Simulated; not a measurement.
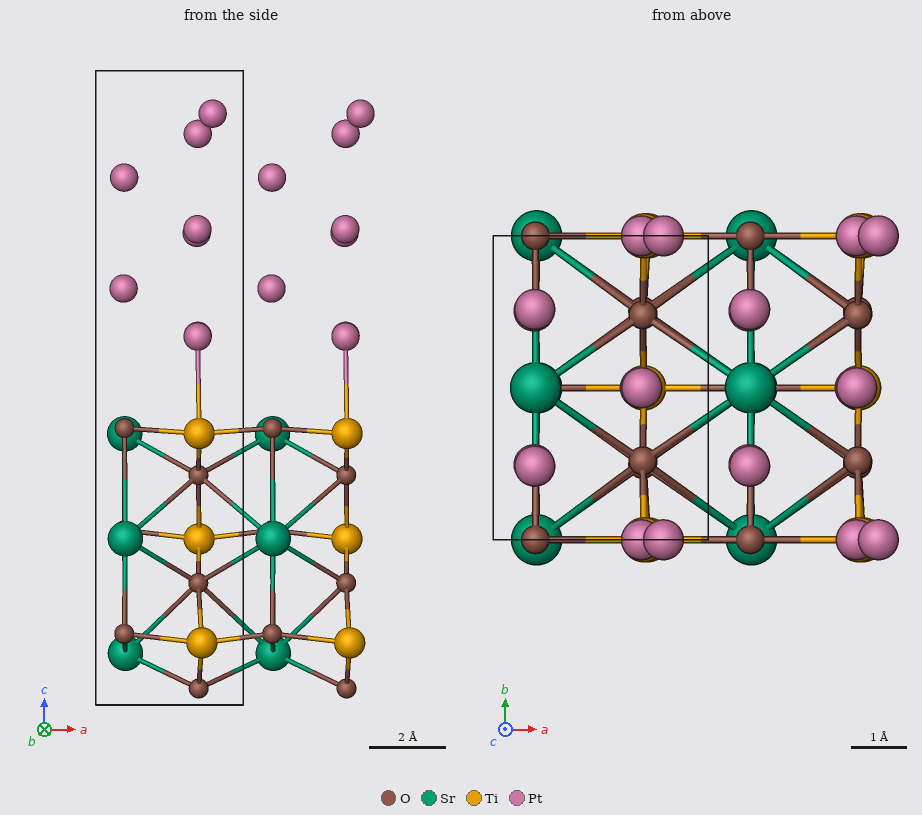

A ball-and-stick picture of a periodic stack of two materials, seen from the side and from above; the box is the simulation cell in a reduced setting, and 2×1 cells are drawn in the plane (a layer on the cell's face shows at both ends).

Question: Which crystals and which planes make up the interface?

Answer: SrTiO3 (1 1 0) (Pm-3m, 15 atoms) and Pt (1 1 0) (Fm-3m, 10 atoms).

Question: Give the in-plane cell and the period of the stack.

Answer: The in-plane vectors are 3.94 and 5.57 Å long, those of SrTiO3, to which Pt is strained; the stack repeats after 16.9 Å.

The atoms and the stacking vector were relaxed with DFT PBE, scalar-relativistic, plane waves, PAW, the in-plane cell held. The two parents, named as they started, are listed structures, not always the stable forms, and thin layers can change their stacking on relaxation.

The PBE cell relaxation behind this (25 atoms in its input) took 40 min of wall time on 8 threads of Intel Xeon Platinum 8488C (Sapphire Rapids), with a peak memory of 4.2 GiB. The host was shared, so the time is rough. The program was a development build.
